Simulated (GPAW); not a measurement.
# The L₃ absorption edge of Nb: what the core hole does

Nb in the cubic space group Fm3̄m, a = 4.230 Å. The nearest neighbours of the Nb atom in question are 12 Nb at 2.99 Å. The Nb L₃ edge was computed with PBE in GPAW, from dipole transitions into the empty bands. Each line is drawn as a Gaussian of 1.66 eV full width that widens to 3.5 eV at 25 eV.

Both curves are for the same site and scaled to the same mean over the first 20 eV, so a change of the whole doesn't show. Each counts energy from its own Fermi level.

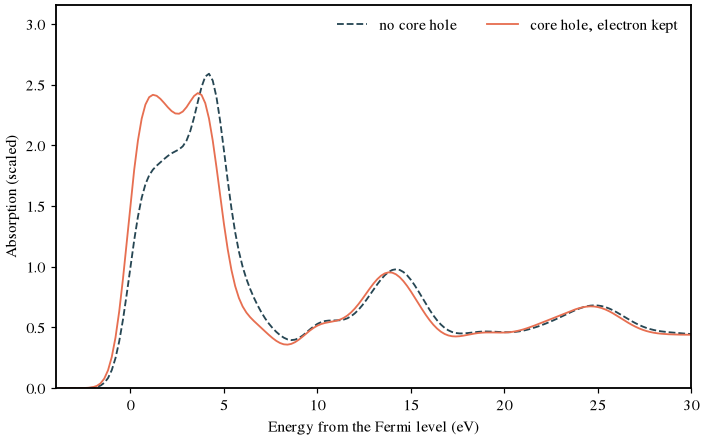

Point by point the curves differ by up to 25 % of the greatest height. Only the L₃ part is shown: the L₂ edge isn't added. Only 6.7 Å part a hole from its images, so a larger cell could change the shape somewhat. At the upper end the intensity may be too low, as the partial waves used there are incomplete. Nb normally takes another structure (Im3̄m).

The underlying crystal structure is not the ambient form of Nb, or its cell was measured under non-ambient conditions.

Wall times of the underlying runs (GPAW, PBE, Nb, cutoff 430 eV), all on 4 MPI ranks of Arm Neoverse V2, shared host:

| run | atoms | k-mesh | spectrum's k-mesh | empty bands | core hole | wall time |
| --- | --- | --- | --- | --- | --- | --- |
| SCF | 1 | 10×10×10 | – | – | – | 4 s |
| core-level spectrum | 1 | 14×14×14 | 10×10×10 | 20 | – | 6.7 s |
| core-level spectrum | 13 | 4×4×4 | 5×5×5 | 214 | XCH | 6.1 min |
